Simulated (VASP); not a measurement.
# K₂Se: zone-centre modes as displacements

K₂Se in the cubic space group Fm3̄m; a = 7.464 Å. Drawn are two of the zone-centre modes. The arrows give direction and relative size of each atom's displacement. Modes computed with LDA in VASP (10 × 10 × 10 k-points), at the computed lattice constants.

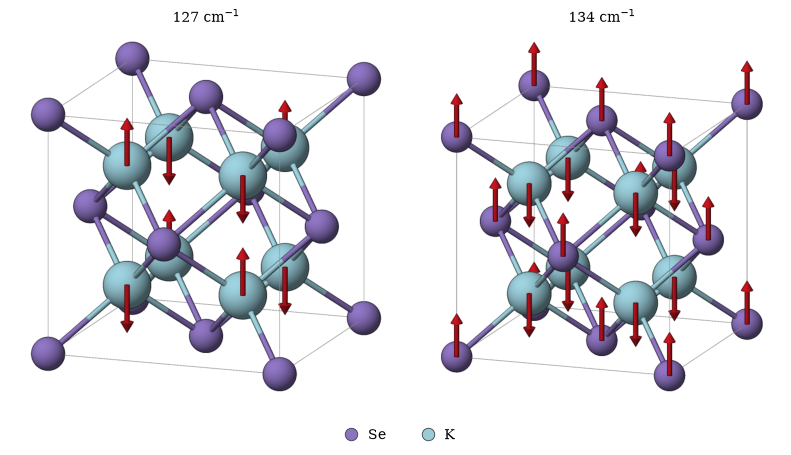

- The mode at 127 cm⁻¹ is threefold, so the motion can also point elsewhere; in it only K atoms move. It absorbs no infrared light.
- The mode at 134 cm⁻¹ is threefold, so the motion can also point elsewhere; in it K has 50 % of the kinetic energy. It absorbs infrared light.
- For polar vibrations these are the transverse frequencies; the longitudinal partner, which the crystal's own electric field lifts, lies higher.

The run (VASP, DFPT phonons and dielectric response, LDA, K2Se, 3 atoms, k-mesh 10×10×10, cutoff 500 eV) took 23 min on 4 MPI ranks of AMD EPYC 7R13 (Zen 3), shared host.
